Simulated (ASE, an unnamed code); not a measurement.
# NaH9C4O7 (P-1) (84 atoms): cheaper and dearer calculations compared, part 3 of 4

One fixed geometry of NaH9C4O7 (P-1) (84 atoms) is solved on a ladder of settings. A setting counts as converged where the r.m.s. difference of forces stays under 1 % of the r.m.s. force.

unnamed code; Kohn-Sham DFT, PBE+D3(BJ), PAW (set soft_2), plane waves.

So far. Step 7 (Functional RPBE+D3(BJ)): Forces differ from the reference by 82 meV/Å r.m.s., 17 % of their size; the pressure by +0.026 GPa and the gap by +0.034 eV. Step 8 (Cutoff 500 eV): Forces differ from the reference by 5.1 meV/Å r.m.s., 1.1 % of their size, over a tolerance of 1 %; the energy by -3.7 meV/atom and the pressure by -0.022 GPa. This is the tighter run, so the reference isn't converged in this setting (nor is this run shown to be).

### 9. Other settings

Changed here: scf.occupations.method = "tetrahedron" and scf.occupations.width removed.

Contents of input.yaml:

```yaml
crystal:
  lattice:
    - [11.912, 0.0, 0.0]
    - [-1.13193, 6.29098, 0.0]
    - [-0.30376, -2.8479, 10.85864]
  atoms:
    [... the 84 atom lines of step 2 ...]
kpoints:
  mp_grid: { grid: [1, 2, 1] }
hamiltonian:
  xc: pbe
  dispersion: d3bj
scf:
  occupations: { method: tetrahedron }
output:
  forces: true
  stress: true
  populations: intrinsic
  dos:
    method: { smearing: { sigma: 0.15 } }
    de: 0.1
    projected: { site_lists: { C: [C], H: [H], Na: [Na], O: [O] } }
  eigenvalues: true
```

Started as:

```bash
> dft run input.yaml --threads 4 --pin off --max-ram 8192MiB --backend cpu --events-out ev --progress --plain --runs-dir out
```

Numbers of over 12 decimals in the logs are rounded to 6 here.

Output:

```text
Warning: output.forces, output.stress, relax.cell or npt_langevin: where a Kohn–Sham band that disperses or a degenerate level is filled in part under the method tetrahedron, the forces or the stress that this run publishes need not agree with its energy (scf.occupations.method in the input reference, under Limitations); prefer a smearing scheme for the forces or the stress
band count auto-derived: 240 (N_el = 304.0; filled up to band 152; 236 by the electrons, moments and atoms)
[...]
Crystal: 84 atoms, lattice volume = 813.726 Å³
Basis set: ecut = 420 eV, 15905 PW (Γ), exchange–correlation on 160×90×160 points (8 copies of the dense FFT grid, shifted against one another)
Bands: 240, of which v1, the nominal top of the filled ones, is band 152 counted from 1 (151 counted from 0)
Symmetry: 4 space group operations
[...]
k-points: 2
[...]
SCF iter   1: F=—  HF=-26434.173666 eV  |F-HF|=—  |Δ(HF+E_count)|=         —  Δρ=5.55e-3  dr2=6.44e-1  ethr=1.77e-3  ⟨swp⟩=6.5  Hψ=2286  notcnv=0  defer=14
[...]
SCF iter   9: F=—  HF=-26433.914504 eV  |F-HF|=—  |Δ(HF+E_count)|=   1.15e-6  Δρ=7.48e-6  dr2=3.49e-7  ethr=4.89e-10  ⟨swp⟩=2.0  Hψ=616  notcnv=0  defer=168
SCF iter  10: F=-26433.914504 eV  HF=-26433.914504 eV  |F-HF|=2.69e-8  |Δ(HF+E_count)|=   1.52e-7  Δρ=2.49e-6  dr2=4.70e-8  ethr=3.29e-11  ⟨swp⟩=10.0  Hψ=2574  notcnv=0
SCF 1 converged in 10 iterations: F = -26433.914504 eV  dr2 = 4.70e-8
[...]
SCF converged after 10 iterations
[...]
Free energy (F): -26433.914504 eV
[...]
Internal energy: -26433.914504 eV  (E = F + TS)
E sigma→0 (E₀):  -26433.914504 eV
Fermi energy:    -0.278287 eV
[...]
Σ components = -26433.914504   (vs F -26433.914504, Δ=0.00e0)
--- Forces (eV/Å), atoms counted from 1 ---
  atom   1  Na     0.02940823     0.05858354     0.08667588
  atom   2  Na    -0.02940823    -0.05858354    -0.08667588
  atom   3  H     -0.25885671    -0.05656127    -1.15401355
  atom   4  H      0.25885671     0.05656127     1.15401355
[...]
atom  84  O     -0.02405248    -0.62799906    -0.18177475
  max |Σ_I F_I| component: 8.88e-16 eV/Å
--- Stress (GPa, compression-positive) ---
        1.983914      -0.026669       0.567532
       -0.026668      -0.181765      -0.302051
        0.567529      -0.302051       4.861387
  P = ⅓ Tr σ = 2.2212 GPa (22.212 kbar)
--- Band table (eV) ---
[...]
--- intrinsic populations: 84 sites ---
  site symbol       q [e]
     0     Na      8.2342
     1     Na      8.2342
     2      H      0.6316
[...]
83      O      6.8189
  spilling = 0.000000 (of n_electrons = 304.000000)
```

The job ended after 6.7 s (4 threads of Intel Xeon Platinum 8488C (Sapphire Rapids), shared host; peak memory 2 GiB).

The program notes that the band table was not solved further than the SCF left it. Further notices: product built on unsolved table; tetrahedron derivatives may miss energy slope.

Forces differ from the reference by 0.005 meV/Å r.m.s., 0.001 % of their size, well within a tolerance of 1 %.

### 10. All settings compared

Each row is set against the plane-wave reference (Kohn-Sham DFT, PBE+D3(BJ), PAW (set soft_2), plane waves; r.m.s. force component 0.472 eV/Å). Energies are set beside the reference only for runs with its functional, potentials and electron count. The program adds a Pulay correction for the finite basis to its stress, so pressure follows the cutoff otherwise than in a code without one. Times are for 4 threads of Intel Xeon Platinum 8488C (Sapphire Rapids), shared host. The reference's time includes ELF and grids, which some other runs skip.

```csv
run,"Δ force, r.m.s. (meV/Å)",share of r.m.s. force (%),Δ energy (meV/atom),Δ pressure (GPa),Δ gap (eV),cycles,time,host memory (GiB)
reference,-,-,-,-,-,10,9.1 s,2.0
Γ point alone,23.3,4.94,2.59,0.0461,-8.0e-4,10,4.6 s,0.98
own harder PAW set (930 eV),8.91,1.89,-,-0.0286,0.0033,12,32 s,6.3
cutoff 300 eV,83.5,17.7,200,0.543,0.0057,11,5.8 s,1.4
functional HSE06+D3(BJ),395,83.6,-,-3.42,1.66,21,3.7 min,4.5
functional RPBE+D3(BJ),82.3,17.4,-,0.0265,0.0339,10,8.3 s,2.0
cutoff 500 eV,5.08,1.08,-3.66,-0.0224,6.0e-4,10,11 s,2.5
scf.occupations.method = "tetrahedron" and scf.occupations.width removed,0.005,0.001,0,0,0,10,6.7 s,2.0
```

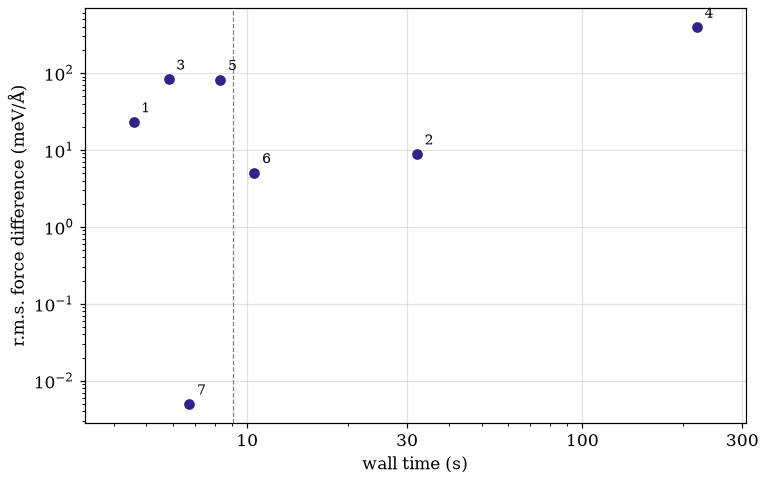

Force difference from the reference against wall time; the dashed line marks the reference's time. Points: 1 Γ point alone; 2 own harder PAW set (930 eV); 3 cutoff 300 eV; 4 functional HSE06+D3(BJ); 5 functional RPBE+D3(BJ); 6 cutoff 500 eV; 7 scf.occupations.method = "tetrahedron" and scf.occupations.width removed.

### 11. What the reference run shows

With the settings judged, the reference run is read for its physics.

Neighbours are counted within 1.21 Å (H-O), 1.34 Å (H-C), 1.73 Å (O-C), 2.88 Å (O-Na), 1.85 Å (C-C).

Length of the force by element and coordination:

```csv
element,coordination,atoms,mean length of the force (eV/Å),spread,least,most
C,all,16,0.996,0.154,0.777,1.21
H,all,36,0.395,0.313,0.102,1.18
Na,all,4,0.109,0,0.109,0.109
O,all,28,0.928,0.482,0.290,1.49
O,1,8,1.13,0.353,0.781,1.49
O,2,8,1.44,0.0087,1.44,1.45
O,3,4,0.399,0,0.399,0.399
O,4,8,0.472,0.182,0.290,0.654
```

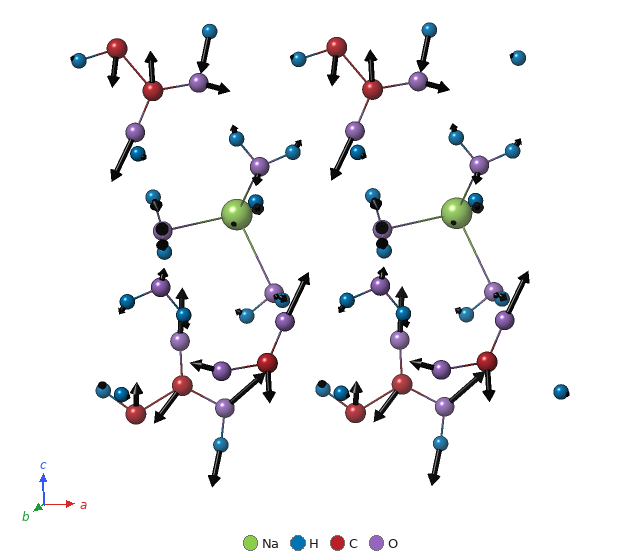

Forces as arrows; the longest in the cell is 1.49 eV/Å. Drawn is a slice 4 Å thick, seen along the normal of the ac plane. Bonds to atoms that aren't drawn are left out.

Intrinsic-atomic-orbital charges by element and coordination:

```csv
element,coordination,atoms,mean charge (e),spread,least,most
C,all,16,0.156,0.363,-0.216,0.524
H,all,36,0.338,0.073,0.195,0.384
Na,all,4,0.766,0,0.766,0.766
O,all,28,-0.633,0.149,-0.819,-0.483
O,1,8,-0.521,0.0061,-0.527,-0.515
O,2,8,-0.488,0.0048,-0.493,-0.483
O,3,4,-0.789,0,-0.789,-0.789
O,4,8,-0.811,0.0077,-0.819,-0.803
```

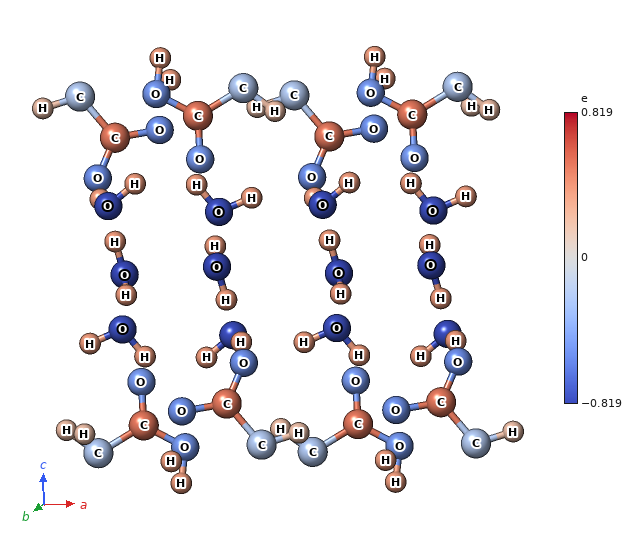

Atoms coloured by intrinsic-atomic-orbital charge. Drawn is a slice 4 Å thick, seen along the normal of the ac plane. Bonds to atoms that aren't drawn are left out.

States in the cell by windows of 1 eV, zero at the Fermi level; the larger projections on atomic orbitals stand beside the total:

```csv
from (eV),to (eV),total,O p,C p,H s,O s,C s
-18,-16,0.0,0.0,0.0,0.0,0.0,0.0
-16,-15,6.0,0.1,1.4,0.6,0.2,3.7
-15,-14,2.0,0.0,0.5,0.2,0.1,1.3
-14,-12,0.0,0.0,0.0,0.0,0.0,0.0
-12,-11,8.0,0.6,3.4,0.6,0.7,2.6
-11,-10,8.0,4.4,0.9,1.3,0.6,0.7
-10,-9,7.2,1.8,4.0,0.5,0.4,0.5
-9,-8,9.6,5.4,1.4,2.0,0.5,0.2
-8,-7,28.0,16.1,3.8,5.5,1.7,0.4
-7,-6,20.6,11.4,6.3,0.9,1.6,0.1
-6,-5,22.3,10.2,8.0,2.6,0.8,0.5
-5,-4,23.2,17.2,1.8,1.5,2.0,0.1
-4,-3,12.8,10.2,1.2,0.4,0.7,0.0
-3,-2,37.8,31.4,5.5,0.2,0.1,0.1
-2,-1,30.4,26.9,2.2,0.5,0.1,0.3
-1,1,0.0,0.0,0.0,0.0,0.0,0.0
1,2,5.3,1.5,3.7,0.0,0.0,0.0
2,3,2.7,0.8,1.8,0.0,0.0,0.0
3,4,0.0,0.0,0.0,0.0,0.0,0.0
4,5,8.9,2.5,4.7,0.5,0.3,0.0
```

Between -26 and -18 eV lie 80 more states.

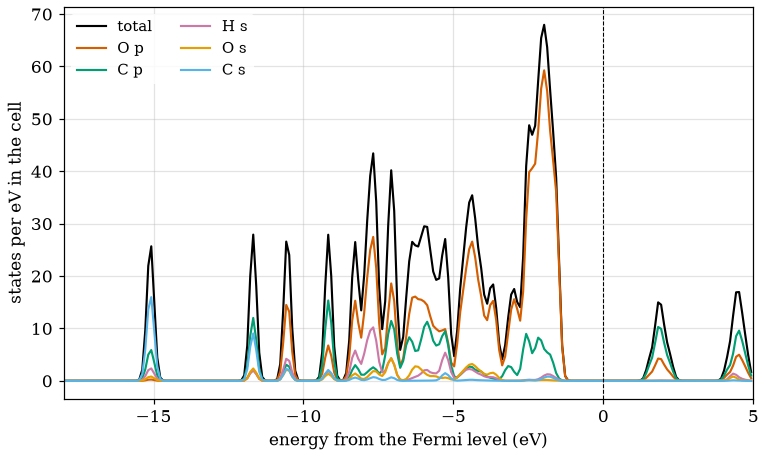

Total and projected density of states, with the broadening of the input.

The levels nearest the highest filled one (over half full), pooled over k-points and spins:

```csv
level less the highest filled one (eV),occupation
-0.0181,2
-0.0175,2
-0.0167,2
-0.0145,2
-0.007,2
0,2
3.09,0
3.28,0
3.37,0
3.41,0
3.42,0
3.52,0
```

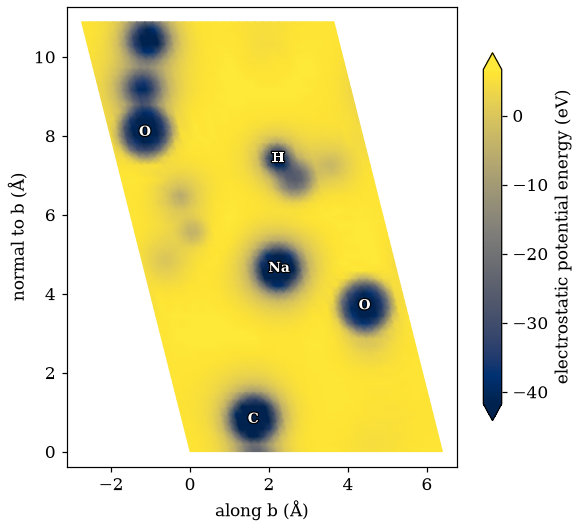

Electrostatic potential energy in the bc plane at fractional x = 0.112, with atoms of Na and H and C and O within 0.2 Å of it. With pseudopotentials it is smooth inside the atoms' cores, unlike the true potential. The map starts off the cell's origin, so that atoms lie inside it.

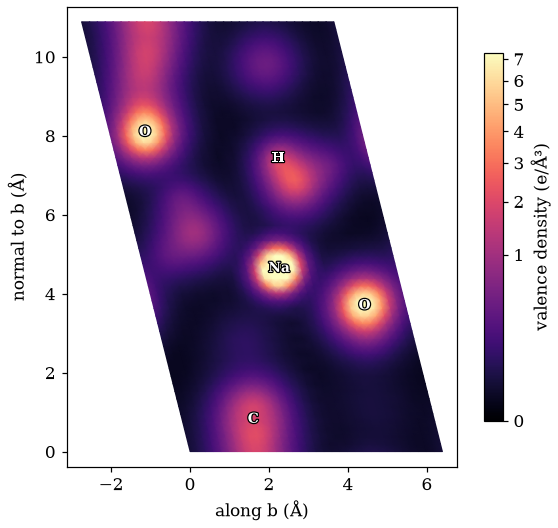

Valence density in the bc plane at fractional x = 0.112, with atoms of Na and H and C and O within 0.2 Å of it. It is the smooth field of the valence electrons, not physical close to the nuclei. The map starts off the cell's origin, so that atoms lie inside it. The colour scale is stretched toward low values.

Mean intrinsic-atomic-orbital charges: C +0.16, H +0.34, Na +0.77, O -0.63 e. The largest share in the top eV of filled states is O p (87 % of the projected weight), and in the lowest eV of empty states C p (70 % of the projected weight).

### 12. Distances and neighbours

These statistics describe the geometry on which the runs were made.

Density 1.57 g/cm³, 9.687 Å³ an atom.

Pair distribution functions g(r), in bins of 0.2 Å:

```csv
r (Å),total,H-H,H-O,H-C,H-Na,O-O,O-C
0.90,2.31,0.00,8.10,0.00,0.00,0.00,0.00
1.10,0.98,0.00,1.23,3.89,0.00,0.00,0.00
1.30,1.13,0.00,0.00,0.00,0.00,0.00,7.29
1.50,0.83,1.67,0.64,0.00,0.00,0.00,0.00
1.70,0.26,0.76,0.41,0.00,0.00,0.00,0.00
1.90,0.61,0.00,1.77,0.60,0.00,0.00,0.00
2.10,0.40,0.00,0.00,1.99,0.00,0.70,0.00
2.30,0.68,1.11,0.00,0.43,0.00,0.67,1.58
2.50,1.05,1.23,0.60,1.06,0.00,0.56,0.49
2.70,0.54,0.81,0.51,0.92,1.17,0.43,0.00
2.90,0.84,0.73,0.62,0.26,5.37,1.99,0.33
3.10,0.97,0.94,1.08,0.24,3.78,1.32,1.21
3.30,1.28,0.80,2.25,0.84,0.81,0.76,1.33
3.50,1.46,1.30,1.16,2.01,1.43,2.33,1.16
3.70,1.32,1.41,1.14,1.82,0.00,1.35,1.71
3.90,0.99,0.93,0.84,1.34,0.58,0.55,1.50
4.10,1.16,0.84,1.62,1.32,0.00,1.08,0.86
4.30,1.23,1.08,1.67,1.08,0.99,0.89,0.94
4.50,0.96,1.54,0.51,0.77,1.33,0.81,0.99
4.70,0.88,1.12,0.81,0.81,0.41,0.74,0.52
4.90,0.82,0.93,0.59,0.66,0.78,1.05,0.95
5.10,0.90,0.58,1.08,0.86,0.35,0.64,1.45
5.30,0.84,0.61,0.82,0.89,3.50,0.53,0.41
5.50,0.93,0.93,1.11,0.59,0.58,0.82,1.04
5.70,0.77,0.68,0.75,0.98,1.11,0.91,0.53
5.90,0.99,1.36,0.70,0.65,0.77,1.46,0.58
6.10,1.19,1.35,1.66,1.02,1.20,0.85,0.93
6.30,1.02,1.17,0.68,1.08,1.12,1.36,0.95
```

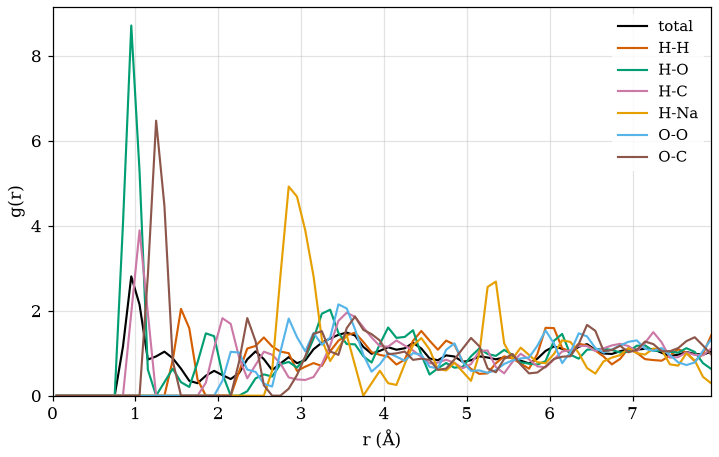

Pair distribution functions, lightly smoothed.

Bonds by pair of elements; cutoffs follow the first minimum of g(r), held within bounds set by covalent radii, and pairs that aren't listed don't count as bonded:

```csv
pair A-B,cutoff (Å),bonds,mean length (Å),spread (Å),shortest (Å),B about A,A about B
H-O,1.21,28,0.987,0.009,0.983,0.778,1
H-C,1.34,8,1.09,0,1.09,0.222,0.5
O-C,1.73,16,1.26,0.03,1.22,0.571,1
O-Na,2.88,24,2.42,0.031,2.38,0.857,6
C-C,1.85,12,1.44,0.078,1.33,1.5,1.5
```

How many atoms have how many bonded neighbours:

```csv
element,mean,1,2,3,4,6
C,3,0,0,16,0,0
H,1,36,0,0,0,0
Na,6,0,0,0,0,4
O,2.43,8,8,4,8,0
```

(Part 3 of 4 ends here.)

[Logs are printed without paths, hosts, clocks, repeated set-up lines and the standing remarks that a program may print on its own settings, such as how far it seeks lower states.]

[Hosts, paths, dates, database ids (printed as entryN), source tags and the programs' standing remarks are cut or masked in the printed files.]
